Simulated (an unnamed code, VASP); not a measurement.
# Cross-check of ZrSe2 between VASP and the unnamed code

Aim: how closely do two programs agree when they are given the same cell, functional and k mesh? The cell comes out of the VASP series on this material, whose earlier steps may have relaxed, scaled or displaced it; both programs get it as it stands.

Main program and level: unnamed code; plane waves, with VASP 6.6.1 beside it; zone-centre phonons at PBE.

## (1) The starting structure

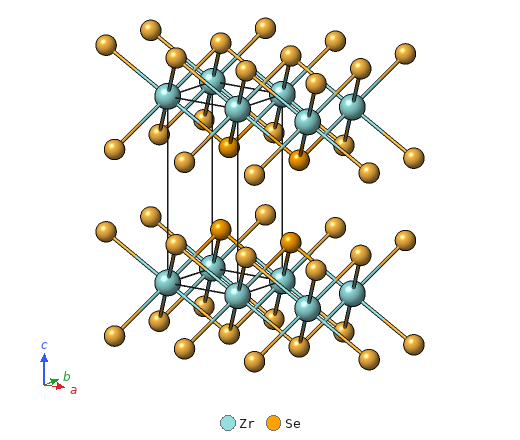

The cell as given, slightly off an axis (zirconium light teal, selenium orange). 2×1×1 cells are drawn. Some periodic images of atoms are drawn too.

## (2) the unnamed code: zone-centre phonons, PBE

The unnamed code runs on its default PAW (the set named soft_2) files.

Second derivatives magnify differences that forces hide, and they need a tight electronic threshold.

Input file input.yaml:

```yaml
crystal:
  lattice:
    - [3.798, 0.0, 0.0]
    - [-1.899, 3.289164, 0.0]
    - [0.0, 0.0, 6.192]
  atoms:
    - { symbol: Zr, position: [0.0, 0.0, 0.0] }
    - { symbol: Se, position: [0.333333, 0.666667, 0.2546983659] }
    - { symbol: Se, position: [0.666667, 0.333333, 0.7453016341] }
hamiltonian:
  xc: pbe
  pseudopotentials: { kind: paw }
kpoints:
  mp_grid: { grid: [12, 12, 6] }
scf:
  occupations: { method: fixed }
phonons:
  method: dfpt
  qpoints: [[0, 0, 0]]
  dielectric: true
  rigid_motions: translations
```

Command:

```bash
> dft run input.yaml --threads 4 --pin off --max-ram 9216MiB --backend cpu --events-out ev --progress --plain --runs-dir out
```

Numbers of over 12 decimals in the logs are rounded to 6 here.

Output:

```text
Warning: the atoms were moved onto the symmetric positions of the space group found under crystal.symmetry.tolerance 1.0e-5 (fractional; no operation is sought that the atoms, as they stand in a round, miss by more than twice it, and no atom is moved by as much as it), and the run uses the moved positions. Before a round's move an operation carried an atom to 3.80e-6 Å from where it should land, the largest such dist [...]
Engine: dft, x86_64-unknown-linux-gnu
Pseudopotentials: kind: paw
Pseudopotential: Zr, paw, valence charge 12, recommended cutoff 420 eV (normal), Zr.paw
Pseudopotential: Se, paw, valence charge 16, recommended cutoff 420 eV (normal), Se.paw
Functional definition: PBE
  parameter kappa = 0.804
  parameter beta = 0.066725
  exchange = pbe_x(kappa = kappa, mu = beta*pi^2/3)
  correlation = pbe_c(beta = beta)
Crystal: 3 atoms, lattice volume = 77.352 Å³
Basis set: ecut = 420 eV, 1521 PW (Γ), exchange–correlation on 54×54×90 points (8 copies of the dense FFT grid, shifted against one another)
Bands: 27, of which v1, the nominal top of the filled ones, is band 22 counted from 1 (21 counted from 0)
Symmetry: 12 space group operations
k-points: 242 of 864 (irreducible under 2 space group operations, time reversal used)
Non-local potential: Zr, projectors of the file, l = 0: 3, l = 1: 2, l = 2: 2, l = 3: 2
Non-local potential: Se, projectors of the file, l = 0: 2, l = 1: 2, l = 2: 3, l = 3: 1
PAW form: soft (Blöchl's): semilocal exchange-correlation on the pseudo side does not see the compensation charge
PAW one-centre angular grid: Zr, 590 points (default); XC on 64 Gauss nodes
PAW one-centre angular grid: Se, 590 points (default); XC on 64 Gauss nodes
Initial density: superposition of atomic densities (neutral atoms: chi_scale 0, normalization atom), corrected by the library's trained network
Initial wavefunctions: pseudopotential atomic-orbital guess
Functional: x = pbe(κ = 0.804, μ = 0.219515), c = pbe(β = 0.066725)
SCF iter   1: F=—  HF=-15126.049193 eV  |F-HF|=—  |Δ(HF+E_count)|=         —  Δρ=1.11e-3  dr2=5.90e-4  ethr=1.77e-3  ⟨swp⟩=4.0  Hψ=23413  notcnv=0  defer=344
preconditioner: auto → Resta (q_TF=auto, 2.483 Å⁻¹)  ε∞=5.7  [insulator: Δε(μ)=0.309 eV  Ē_g=7.831 eV  n_scr=22 (ndim 8)  ℏωp=16.9 eV  f_vac=0.059  ε∞_Penn≈5.7]
SCF iter   2: F=—  HF=-15126.049090 eV  |F-HF|=—  |Δ(HF+E_count)|=   1.03e-4  Δρ=6.16e-4  dr2=1.71e-4  ethr=1.34e-6  ⟨swp⟩=2.0  Hψ=14272  notcnv=0  defer=722
SCF iter   3: F=—  HF=-15126.049283 eV  |F-HF|=—  |Δ(HF+E_count)|=   1.93e-4  Δρ=1.68e-4  dr2=4.58e-5  ethr=3.88e-7  ⟨swp⟩=2.0  Hψ=11816  notcnv=0  defer=698
SCF iter   4: F=—  HF=-15126.049272 eV  |F-HF|=—  |Δ(HF+E_count)|=   1.12e-5  Δρ=7.58e-5  dr2=4.34e-6  ethr=1.04e-7  ⟨swp⟩=2.0  Hψ=11374  notcnv=0  defer=250
SCF iter   5: F=—  HF=-15126.049275 eV  |F-HF|=—  |Δ(HF+E_count)|=   3.14e-6  Δρ=2.28e-5  dr2=3.92e-7  ethr=9.86e-9  ⟨swp⟩=2.0  Hψ=11374  notcnv=0  defer=242
SCF iter   6: F=—  HF=-15126.049275 eV  |F-HF|=—  |Δ(HF+E_count)|=   3.98e-7  Δρ=1.23e-5  dr2=1.30e-7  ethr=8.92e-10  ⟨swp⟩=2.0  Hψ=11374  notcnv=0  defer=242
SCF iter   7: F=—  HF=-15126.049275 eV  |F-HF|=—  |Δ(HF+E_count)|=   3.64e-9  Δρ=3.29e-6  dr2=8.44e-9  ethr=2.95e-10  ⟨swp⟩=2.0  Hψ=11374  notcnv=0  defer=242
SCF iter   8: F=—  HF=-15126.049275 eV  |F-HF|=—  |Δ(HF+E_count)|=   1.17e-8  Δρ=7.91e-7  dr2=3.71e-10  ethr=1.92e-11  ⟨swp⟩=2.0  Hψ=8228  notcnv=0  defer=242
SCF iter   9: F=-15126.049275 eV  HF=-15126.049275 eV  |F-HF|=4.00e-11  |Δ(HF+E_count)|=  5.48e-10  Δρ=1.61e-7  dr2=2.28e-11  ethr=1.00e-12  ⟨swp⟩=11.0  Hψ=38629  notcnv=0
SCF 1 converged in 9 iterations: F = -15126.049275 eV  dr2 = 2.28e-11
  greatest PAW one-centre occupation: 1.000 electrons in one spin orbital (limit 2), on the Se atom at site 2 (counted from 0), in its partial waves of l = 2
NSCF: frozen V_eff on 57 k-points
DFPT response loops at Γ: preconditioner auto → Resta (q_TF=auto, 2.483 Å⁻¹)  ε∞=14.1 (no band partly filled); β = 1.00, the filter's whole step (`scf.mixing.beta` (0.50) is not read by the response loops at its default; to damp them type it under 1.00, their step now; it binds the ground state too); Broyden in place of MSR1
── the response to a field inside a basis, on 14×14×8 k-points: an SCF that follows is theirs, and a resumed run solves both again ──
Bands: 23, of which v1, the nominal top of the filled ones, is band 22 counted from 1 (21 counted from 0)
k-points: 420 of 1568 (irreducible under 4 space group operations)
Initial density: handed on by an earlier stage of this run
Initial wavefunctions: pseudopotential atomic-orbital guess (no wavefunctions were taken with the density)
Eigensolver: Dense (420 Hₖ)
SCF iter   1: F=—  HF=-15126.043486 eV  |F-HF|=—  |Δ(HF+E_count)|=         —  Δρ=7.25e-5  dr2=1.81e-6  ethr=1.00e-1
preconditioner: auto → Resta (q_TF=auto, 2.483 Å⁻¹)  ε∞=8.9  [insulator: Δε(μ)=0.398 eV  Ē_g=6.017 eV  n_scr=22 (ndim 8)  ℏωp=16.9 eV  f_vac=0.059  ε∞_Penn≈8.9]
SCF iter   2: F=—  HF=-15126.043488 eV  |F-HF|=—  |Δ(HF+E_count)|=   1.90e-6  Δρ=3.80e-5  dr2=3.33e-7  ethr=4.10e-9
SCF iter   3: F=-15126.043489 eV  HF=-15126.043489 eV  |F-HF|=1.86e-7  |Δ(HF+E_count)|=   9.16e-7  Δρ=1.66e-5  dr2=8.11e-8  ethr=7.57e-10
SCF 1 converged in 3 iterations: F = -15126.043489 eV  dr2 = 8.11e-8
  greatest PAW one-centre occupation: 1.000 electrons in one spin orbital (limit 2), on the Se atom at site 1 (counted from 0), in its partial waves of l = 2
DFPT response loops at Γ: preconditioner auto → Resta (q_TF=auto, 2.483 Å⁻¹)  ε∞=12.3 (no band partly filled); β = 1.00, the filter's whole step (`scf.mixing.beta` (0.50) is not read by the response loops at its default; to damp them type it under 1.00, their step now; it binds the ground state too); Broyden in place of MSR1
WARN: field response: inside a basis, on 14×14×8 points, no mesh in reach settles it: take ε∞, Z* and everything formed from them with what they may err, as stated (eps_inf_uncertainty, zstar_uncertainty_e), and compare with field_mesh: kpoints on a denser kpoints.mp_grid
WARN: field response: ε∞ stands inside a basis, on 14×14×8 points; the force constants stand on the 12×12×6 k-mesh, whose period is 12.77 times the interband length at k = (0.0000, 0.0000, 0.0000), direct gap 1.048 eV, under 14: take them and everything formed from them as unconverged, and compare with a denser kpoints.mp_grid
SCF converged after 9 iterations
Free energy (F): -15126.049275 eV
Harris-Foulkes:  -15126.049275 eV  (|F-HF|=4.00e-11)
Internal energy: -15126.049275 eV  (E = F + TS)
E sigma→0 (E₀):  -15126.049275 eV
Fermi energy:    8.740677 eV
--- Per-component energies (eV) ---
  E_band       = -897.182537
  E_kinetic    = 569.604291
  E_local      = -5842.237494  (includes V_loc(G=0)·N_el)
  E_nonlocal   = -1113.995884
  E_hartree    = 2759.131224
  E_xc         = -370.972590
  E_vxc        = -388.367195  (∫ρ·V_xc dr)
  E_paw        = -6775.331095  (= ΣΔE_a)
  E_vpaw       = 359.552600  (= ΣTr[D̂ρ^β])
  E_aug_tail   = -0.001164  (compensation charges beyond the density's cutoff)
  E_ewald      = -4352.246563
  E_smearing   = -0.000000  (= −TS)
  E_closure    = -0.000000  (closes the sum)
  Σ components = -15126.049275   (vs F -15126.049275, Δ=0.00e0)
--- Band table (eV; the first three rows and the last of 242) ---
  k-point 0: bands = [... 18 lower, 6.0990, 8.6892, 8.6892, 8.7407, 9.7888, 9.7888, 10.2191, 12.9113, ... 1 higher]
  k-point 1: bands = [... 18 lower, 6.1119, 8.1840, 8.6418, 8.6418, 9.7819, 9.7819, 10.4092, 13.0107, ... 1 higher]
  k-point 2: bands = [... 18 lower, 6.1387, 7.2058, 8.5496, 8.5496, 9.7675, 9.7675, 10.5699, 13.2172, ... 1 higher]
  k-point 241: bands = [... 18 lower, 6.1556, 6.2724, 6.7086, 7.1574, 10.2938, 10.5178, 11.4153, 12.8450, ... 1 higher]
--- Phonons (Γ-DFPT): 4 representative perturbations + reference, on 242 of 864 k-points (Σ response iterations 12) ---
  k mesh reduced under 2 symmetry operations, with k and −k counted as one. Each operation leaves every solved perturbation unchanged. A smaller set is not considered because the run solves the response to a homogeneous field
  ASR residual: 1.332e-4 → 0.000e0 eV/Å²; symmetrization residual: 2.503e-5 eV/Å²
  ASR residual per site (eV/Å²): 1.33e-4 7.69e-5 7.69e-5
  Γ frequencies (cm⁻¹): 0.00 0.00 0.00 102.05 102.05 141.50 141.50 186.75 238.83
  ε∞ (high-frequency dielectric tensor):
       15.729395     0.000000     0.000000
        0.000000    15.729395    -0.000000
        0.000000     0.000000     7.539909
  ε⁰ (static dielectric tensor: ions relaxed, cell fixed):
       75.335801     0.000000     0.000000
        0.000000    75.335801     0.000000
        0.000000     0.000000     8.269207
  ε⁰ − ε∞ (ionic part):
       59.606406     0.000000     0.000000
        0.000000    59.606406     0.000000
        0.000000     0.000000     0.729298
  softest optical mode at Γ: 102.05 cm⁻¹; the repairs (sum rule, projections) moved no ω² at Γ by more than (1.08 cm⁻¹)²
  Born effective charges Z* (e; rows j = field, columns β = displacement):
    site 0:
         7.51188   -0.00000    0.00000
        -0.00000    7.51188    0.00000
         0.00000    0.00000    1.94453
    site 1:
        -3.75594   -0.00000   -0.00000
         0.00000   -3.75594   -0.00000
        -0.00000   -0.00000   -0.97227
    site 2:
        -3.75594    0.00000   -0.00000
        -0.00000   -3.75594    0.00000
        -0.00000   -0.00000   -0.97227
  Z* charge neutrality: 3.746e-3 e pre-enforcement
  solved inside a basis spanned on kpoints, on 14×14×8 k-points, which do not settle them: ε∞ is read to err by 1.3e-1, Z* by 8.7e-2 e (field_mesh: kpoints solves on kpoints); Z* is corrected for what the basis lacks
  optical modes at Γ without the LO–TO term, one row a degenerate level:
      ω (cm⁻¹)  modes    IR ((D/Å)²/amu)
        102.05      2            45.0275
        141.50      2             0.0000
        186.75      1             0.0000
        238.83      1             1.5086
  optical modes at Γ + LO–TO along q̂ = [1.0000, 0.0000, 0.0000]:
      ω (cm⁻¹)  modes    IR ((D/Å)²/amu)
        102.05      1            22.5137
        141.50      2             0.0000
[...]
optical modes at Γ + LO–TO along q̂ = [0.0000, 1.0000, 0.0000]:
      ω (cm⁻¹)  modes    IR ((D/Å)²/amu)
[...]
141.50      2             0.0000
        186.75      1             0.0000
        223.34      1            22.5137
        238.83      1             1.5086
  optical modes at Γ + LO–TO along q̂ = [0.0000, 0.0000, 1.0000]:
      ω (cm⁻¹)  modes    IR ((D/Å)²/amu)
        102.05      2            45.0275
        141.50      2             0.0000
        186.75      1             0.0000
        250.11      1             1.5086
--- Phonons (arbitrary-q DFPT): 1 explicit q-point ---
  q = [0, 0, 0] (of the zone-centre solve; hermiticity 2.06e-6, symmetrization 1.06e-6): -0.00 -0.00 0.00 102.05 102.05 141.50 141.50 186.75 238.83
  sum rule: each row above includes the acoustic sum rule's correction from the zone centre's row sums; it moved no ω² by more than (0.63 cm⁻¹)²
```

The job ended after 2.1 min (4 threads of AMD EPYC 9B14 (Zen 4), shared host; peak memory 2.6 GiB; 7.6 min of CPU time).

(Continued in part 2 of 3.)

[Lines on the potential files, build, host, timing and source positions are cut from VASP's logs without a mark.]

[Logs are printed without paths, hosts, clocks, repeated set-up lines and the standing remarks that a program may print on its own settings, such as how far it seeks lower states.]

[Hosts, paths, dates, database ids (printed as entryN), source tags and the programs' standing remarks are cut or masked in the printed files.]
